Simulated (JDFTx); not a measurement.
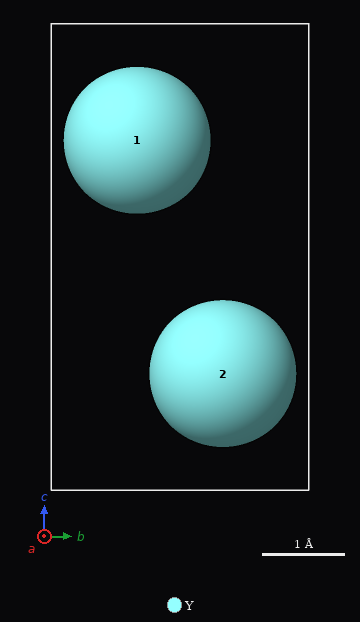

**Figure 1.** The starting structure (spheres-only view of the cell of the calculation, along the a axis; atoms are numbered from 1 in the order of the input). An atom can appear more than once, as a periodic image.

# Geometry relaxation of Y (part 1 of 2)

System: Y (P6₃/mmc, 2 atoms in the cell).
Method: Kohn-Sham DFT of a periodic cell, PBE, PseudoDojo-SR-PBE-0.5-standard, no spin polarisation (JDFTx 1.7.0 (patched build)).

The structure derives from an entry of the Crystallography Open Database.

### Input file
```
lattice \
    3.6474000000    -1.8237000000     0.0000000000 \
    0.0000000000     3.1587410578     0.0000000000 \
    0.0000000000     0.0000000000     5.7306000000
latt-scale 1.889726124626 1.889726124626 1.889726124626
coords-type Lattice
ion Y      0.6666666667     0.3333333333     0.7500000000 1
ion Y      0.3333333333     0.6666666667     0.2500000000 1

ion-species pseudo/Y.upf
elec-cutoff 36 288
elec-ex-corr gga-PBE
kpoint-folding 5 5 3
elec-smearing Fermi 0.0018374661
elec-n-bands 17
electronic-SCF nIterations 100 energyDiffThreshold 1e-09
electronic-minimize nIterations 30 energyDiffThreshold 1e-7
forces-output-coords Cartesian
lattice-minimize nIterations 40 energyDiffThreshold 1e-6

dump-name run.$VAR
dump End Ecomponents EigStats BandEigs Kpoints Forces Stress
```

Machine: 1 thread of AMD EPYC (Zen 5), 32 GiB of memory available, shared host.

Command:
```bash
jdftx -c 1 -i Y.in -o Y.out
```

### What the program printed
```
*************** JDFTx 1.7.0 (patched build) ***************

Input parsed successfully to the following command list (including defaults):
[... the input with its defaults ...]

---------- Setting up symmetries ----------

Found 24 point-group symmetries of the bravais lattice
Found 24 space-group symmetries with basis
Applied RMS atom displacement 3.97944e-10 bohrs to make symmetries exact.

---------- Initializing the Grid ----------
R =
[      6.89259     -3.44629            0  ]
[            0      5.96916            0  ]
[            0            0      10.8293  ]
unit cell volume = 445.548
G =
[   0.911586   0.526304         -0  ]
[          0    1.05261          0  ]
[          0         -0   0.580204  ]
Minimum fftbox size, Smin = [  56  56  84  ]
Chosen fftbox size, S = [  56  56  84  ]

---------- Initializing tighter grid for wavefunction operations ----------
R =
[      6.89259     -3.44629            0  ]
[            0      5.96916            0  ]
[            0            0      10.8293  ]
unit cell volume = 445.548
G =
[   0.911586   0.526304         -0  ]
[          0    1.05261          0  ]
[          0         -0   0.580204  ]
Minimum fftbox size, Smin = [  40  40  60  ]
Chosen fftbox size, S = [  40  40  60  ]

---------- Exchange Correlation functional ----------
Initalized PBE GGA exchange.
Initalized PBE GGA correlation.

---------- Setting up pseudopotentials ----------
Width of ionic core gaussian charges (only for fluid interactions / plotting) set to 0

Reading pseudopotential file 'pseudo/Y.upf':
  'Y' pseudopotential, 'PBE' functional
  Generated using ONCVPSP code by D. R. Hamann
  11 valence electrons, 4 orbitals, 6 projectors, 1001 radial grid points, with lMax = 2
    4S    l: 0   occupation:  2.0   eigenvalue: -1.763769
    4P    l: 1   occupation:  6.0   eigenvalue: -1.025920
    4D    l: 2   occupation:  1.0   eigenvalue: -0.092453
    5S    l: 0   occupation:  2.0   eigenvalue: -0.150767
  Core radius for overlap checks: 1.53 bohrs.

Initialized 1 species with 2 total atoms.

Folded 1 k-points by 5x5x3 to 75 k-points.

---------- Setting up k-points, bands, fillings ----------
Reduced to 10 k-points under symmetry.
Computing the number of bands and number of electrons
Calculating initial fillings.
nElectrons:  22.000000   nBands: 17   nStates: 10

----- Setting up reduced wavefunction bases (one per k-point) -----
average nbasis = 4598.040 , ideal nbasis = 4596.655

---------- Setting up ewald sum ----------
Optimum gaussian width for ewald sums = 2.714583 bohr.
Real space sum over 1521 unit cells with max indices [  6  6  4  ]
Reciprocal space sum over 2057 terms with max indices [  5  5  8  ]

---------- Allocating electronic variables ----------
Initializing wave functions:  linear combination of atomic orbitals
Y pseudo-atom occupations:   s ( 2 2 )  p ( 6 )  d ( 1 )
	FillingsUpdate:  mu: +0.368375705  nElectrons: 22.000000
LCAOMinimize: Iter:   0  F: -77.0566086564483470  |grad|_K:  1.869e-04  alpha:  1.000e+00
	FillingsUpdate:  mu: +0.368004597  nElectrons: 22.000000
LCAOMinimize: Iter:   1  F: -77.0566776610655779  |grad|_K:  6.336e-06  alpha:  8.959e-01  linmin: -3.642e-04  cgtest: -6.936e-03
	FillingsUpdate:  mu: +0.368004124  nElectrons: 22.000000
LCAOMinimize: Iter:   2  F: -77.0566777304899944  |grad|_K:  7.903e-07  alpha:  7.840e-01  linmin:  4.383e-04  cgtest: -2.041e-04
	FillingsUpdate:  mu: +0.368004268  nElectrons: 22.000000
LCAOMinimize: Iter:   3  F: -77.0566777317810647  |grad|_K:  2.494e-08  alpha:  9.359e-01  linmin:  1.520e-02  cgtest: -6.387e-02
LCAOMinimize: Converged (|Delta F|<1.000000e-06 for 2 iters).

--------- Lattice Minimization ---------

-------- Electronic minimization -----------
Will mix electronic density at each iteration.
	FillingsUpdate:  mu: +0.368004268  nElectrons: 22.000000
	FillingsUpdate:  mu: +0.354334026  nElectrons: 22.000000
SCF: Cycle:  0   F: -77.098427976753641   dF: -4.175e-02   |Residual|: 4.674e-02   |deigs|: 1.254e-02
	FillingsUpdate:  mu: +0.350795813  nElectrons: 22.000000
SCF: Cycle:  1   F: -77.100501641448176   dF: -2.074e-03   |Residual|: 2.874e-02   |deigs|: 9.220e-03
	FillingsUpdate:  mu: +0.347019434  nElectrons: 22.000000
SCF: Cycle:  2   F: -77.101315759907834   dF: -8.141e-04   |Residual|: 9.375e-03   |deigs|: 1.203e-02
	FillingsUpdate:  mu: +0.348245814  nElectrons: 22.000000
SCF: Cycle:  3   F: -77.101300107618314   dF: +1.565e-05   |Residual|: 7.370e-03   |deigs|: 4.541e-03
	FillingsUpdate:  mu: +0.347372699  nElectrons: 22.000000
SCF: Cycle:  4   F: -77.101354480293267   dF: -5.437e-05   |Residual|: 6.194e-04   |deigs|: 2.809e-03
	FillingsUpdate:  mu: +0.347299415  nElectrons: 22.000000
SCF: Cycle:  5   F: -77.101353987280788   dF: +4.930e-07   |Residual|: 1.076e-03   |deigs|: 2.879e-04
	FillingsUpdate:  mu: +0.347445921  nElectrons: 22.000000
SCF: Cycle:  6   F: -77.101355463219846   dF: -1.476e-06   |Residual|: 2.377e-04   |deigs|: 4.832e-04
	FillingsUpdate:  mu: +0.347424717  nElectrons: 22.000000
SCF: Cycle:  7   F: -77.101355538382677   dF: -7.516e-08   |Residual|: 6.354e-05   |deigs|: 6.510e-05
	FillingsUpdate:  mu: +0.347426164  nElectrons: 22.000000
SCF: Cycle:  8   F: -77.101355576328331   dF: -3.795e-08   |Residual|: 5.072e-05   |deigs|: 5.329e-06
	FillingsUpdate:  mu: +0.347419809  nElectrons: 22.000000
SCF: Cycle:  9   F: -77.101355591977637   dF: -1.565e-08   |Residual|: 4.533e-05   |deigs|: 2.098e-05
	FillingsUpdate:  mu: +0.347423505  nElectrons: 22.000000
SCF: Cycle: 10   F: -77.101355602160211   dF: -1.018e-08   |Residual|: 1.467e-05   |deigs|: 1.328e-05
	FillingsUpdate:  mu: +0.347423673  nElectrons: 22.000000
SCF: Cycle: 11   F: -77.101355605855659   dF: -3.695e-09   |Residual|: 6.203e-06   |deigs|: 1.904e-06
	FillingsUpdate:  mu: +0.347423691  nElectrons: 22.000000
SCF: Cycle: 12   F: -77.101355608070250   dF: -2.215e-09   |Residual|: 3.856e-06   |deigs|: 1.593e-06
	FillingsUpdate:  mu: +0.347423873  nElectrons: 22.000000
SCF: Cycle: 13   F: -77.101355609105426   dF: -1.035e-09   |Residual|: 1.952e-06   |deigs|: 1.575e-06
	FillingsUpdate:  mu: +0.347423918  nElectrons: 22.000000
SCF: Cycle: 14   F: -77.101355609635746   dF: -5.303e-10   |Residual|: 1.839e-06   |deigs|: 1.928e-06
	FillingsUpdate:  mu: +0.347424169  nElectrons: 22.000000
SCF: Cycle: 15   F: -77.101355609856270   dF: -2.205e-10   |Residual|: 1.931e-06   |deigs|: 2.329e-06
SCF: Converged (|Delta E|<1.000000e-09 for 2 iters).

Setting wave functions to eigenvectors of Hamiltonian
# Lattice vectors:
R =
[      6.89259     -3.44629            0  ]
[            0      5.96916            0  ]
[            0            0      10.8293  ]
unit cell volume = 445.548

# Strain tensor in Cartesian coordinates:
[            0            0            0  ]
[            0            0            0  ]
[            0            0            0  ]

# Stress tensor in Cartesian coordinates [Eh/a0^3]:
[  -1.6633e-05            0            0  ]
[            0  -1.6633e-05            0  ]
[            0            0   3.9905e-05  ]

# Ionic positions in lattice coordinates:
ion Y   0.666666666666667   0.333333333333333   0.750000000000000 1
ion Y   0.333333333333333   0.666666666666667   0.250000000000000 1

# Forces in Cartesian coordinates:
force Y   0.000000000000000  -0.000000000000000   0.000000000000000 1
force Y   0.000000000000000   0.000000000000000   0.000000000000000 1

# Energy components:
   Eewald =      -57.6357669244923514
       EH =       13.2328430884517605
     Eloc =      -52.8811519924905653
      Enl =        8.5303982386865229
      Exc =      -15.8871849818246123
 Exc_core =        4.4942131033948902
       KE =       23.0470344547658854
-------------------------------------
     Etot =      -77.0996150135084974
       TS =        0.0017405963477796
-------------------------------------
        F =      -77.1013556098562702

LatticeMinimize: Iter:   0  F: -77.101355609856270  |grad|_K:  2.702e-03

#--- Lowdin population analysis ---
# oxidation-state Y +0.059 +0.059

-------- Electronic minimization -----------
Will mix electronic density at each iteration.
	FillingsUpdate:  mu: +0.347424169  nElectrons: 22.000000
	FillingsUpdate:  mu: +0.347430383  nElectrons: 22.000000
SCF: Cycle:  0   F: -77.101362841265882   dF: -3.542e-07   |Residual|: 2.247e-05   |deigs|: 8.348e-07
	FillingsUpdate:  mu: +0.347430615  nElectrons: 22.000000
SCF: Cycle:  1   F: -77.101362851021946   dF: -9.756e-09   |Residual|: 1.380e-05   |deigs|: 7.147e-07
	FillingsUpdate:  mu: +0.347431056  nElectrons: 22.000000
SCF: Cycle:  2   F: -77.101362852195791   dF: -1.174e-09   |Residual|: 1.874e-06   |deigs|: 1.192e-06
	FillingsUpdate:  mu: +0.347431106  nElectrons: 22.000000
SCF: Cycle:  3   F: -77.101362852806304   dF: -6.105e-10   |Residual|: 2.484e-06   |deigs|: 1.560e-06
	FillingsUpdate:  mu: +0.347431098  nElectrons: 22.000000
SCF: Cycle:  4   F: -77.101362852931970   dF: -1.257e-10   |Residual|: 3.063e-06   |deigs|: 1.375e-06
SCF: Converged (|Delta E|<1.000000e-09 for 2 iters).

Setting wave functions to eigenvectors of Hamiltonian
LatticeMinimize: 	Wolfe criterion not satisfied: alpha: 1  (E-E0)/|gdotd0|: -0.991953  gdotd/gdotd0: 0.984102 (taking cubic step)

-------- Electronic minimization -----------
Will mix electronic density at each iteration.
	FillingsUpdate:  mu: +0.347431098  nElectrons: 22.000000
	FillingsUpdate:  mu: +0.347443983  nElectrons: 22.000000
SCF: Cycle:  0   F: -77.101376946223553   dF: -1.434e-06   |Residual|: 4.446e-05   |deigs|: 7.932e-07
	FillingsUpdate:  mu: +0.347444362  nElectrons: 22.000000
SCF: Cycle:  1   F: -77.101376967545690   dF: -2.132e-08   |Residual|: 2.717e-05   |deigs|: 7.738e-07
	FillingsUpdate:  mu: +0.347445096  nElectrons: 22.000000
SCF: Cycle:  2   F: -77.101376973932119   dF: -6.386e-09   |Residual|: 5.298e-06   |deigs|: 1.877e-06
	FillingsUpdate:  mu: +0.347445199  nElectrons: 22.000000
SCF: Cycle:  3   F: -77.101376975726680   dF: -1.795e-09   |Residual|: 3.957e-06   |deigs|: 6.370e-07
	FillingsUpdate:  mu: +0.347445300  nElectrons: 22.000000
SCF: Cycle:  4   F: -77.101376976565533   dF: -8.389e-10   |Residual|: 8.826e-07   |deigs|: 1.506e-06
	FillingsUpdate:  mu: +0.347445300  nElectrons: 22.000000
SCF: Cycle:  5   F: -77.101376976840214   dF: -2.747e-10   |Residual|: 1.062e-06   |deigs|: 1.659e-06
SCF: Converged (|Delta E|<1.000000e-09 for 2 iters).

Setting wave functions to eigenvectors of Hamiltonian
LatticeMinimize: 	Wolfe criterion not satisfied: alpha: 3  (E-E0)/|gdotd0|: -2.92625  gdotd/gdotd0: 0.950359 (taking cubic step)

-------- Electronic minimization -----------
Will mix electronic density at each iteration.
	FillingsUpdate:  mu: +0.347445300  nElectrons: 22.000000
	FillingsUpdate:  mu: +0.347470198  nElectrons: 22.000000
SCF: Cycle:  0   F: -77.101403692069880   dF: -5.780e-06   |Residual|: 8.915e-05   |deigs|: 2.298e-06
	FillingsUpdate:  mu: +0.347471083  nElectrons: 22.000000
SCF: Cycle:  1   F: -77.101403730706551   dF: -3.864e-08   |Residual|: 5.285e-05   |deigs|: 1.685e-06
	FillingsUpdate:  mu: +0.347472529  nElectrons: 22.000000
SCF: Cycle:  2   F: -77.101403750285868   dF: -1.958e-08   |Residual|: 8.562e-06   |deigs|: 3.396e-06
	FillingsUpdate:  mu: +0.347472531  nElectrons: 22.000000
SCF: Cycle:  3   F: -77.101403755119534   dF: -4.834e-09   |Residual|: 5.437e-06   |deigs|: 1.255e-06
	FillingsUpdate:  mu: +0.347472711  nElectrons: 22.000000
SCF: Cycle:  4   F: -77.101403758307711   dF: -3.188e-09   |Residual|: 1.961e-06   |deigs|: 1.692e-06
	FillingsUpdate:  mu: +0.347472750  nElectrons: 22.000000
SCF: Cycle:  5   F: -77.101403759215941   dF: -9.082e-10   |Residual|: 1.475e-06   |deigs|: 1.638e-06
	FillingsUpdate:  mu: +0.347472793  nElectrons: 22.000000
SCF: Cycle:  6   F: -77.101403759783906   dF: -5.680e-10   |Residual|: 1.401e-06   |deigs|: 2.215e-06
SCF: Converged (|Delta E|<1.000000e-09 for 2 iters).

Setting wave functions to eigenvectors of Hamiltonian
# Lattice vectors:
R =
[      6.89872     -3.44936            0  ]
[            0      5.97447            0  ]
[            0            0      10.8062  ]
unit cell volume = 445.389

# Strain tensor in Cartesian coordinates:
[  0.000889493            0            0  ]
[            0  0.000889493            0  ]
[            0            0  -0.00213219  ]

# Stress tensor in Cartesian coordinates [Eh/a0^3]:
[  -1.4942e-05            0            0  ]
[            0  -1.4942e-05            0  ]
[            0            0  3.50308e-05  ]

# Ionic positions in lattice coordinates:
ion Y   0.666666666666667   0.333333333333333   0.750000000000000 1
ion Y   0.333333333333333   0.666666666666667   0.250000000000000 1

# Forces in Cartesian coordinates:
force Y   0.000000000000000   0.000000000000000   0.000000000000000 1
force Y   0.000000000000000   0.000000000000000   0.000000000000000 1

# Energy components:
   Eewald =      -57.6407092239387353
       EH =       13.2310847505751283
     Eloc =      -52.8747534153402867
      Enl =        8.5304622961338143
      Exc =      -15.8874144152710350
 Exc_core =        4.4942130970842200
       KE =       23.0474314134415117
-------------------------------------
     Etot =      -77.0996854973153773
       TS =        0.0017182624685351
-------------------------------------
        F =      -77.1014037597839064

LatticeMinimize: Iter:   1  F: -77.101403759783906  |grad|_K:  2.386e-03  alpha:  7.000e+00  linmin: -9.999e-01

#--- Lowdin population analysis ---
# oxidation-state Y +0.059 +0.059
```
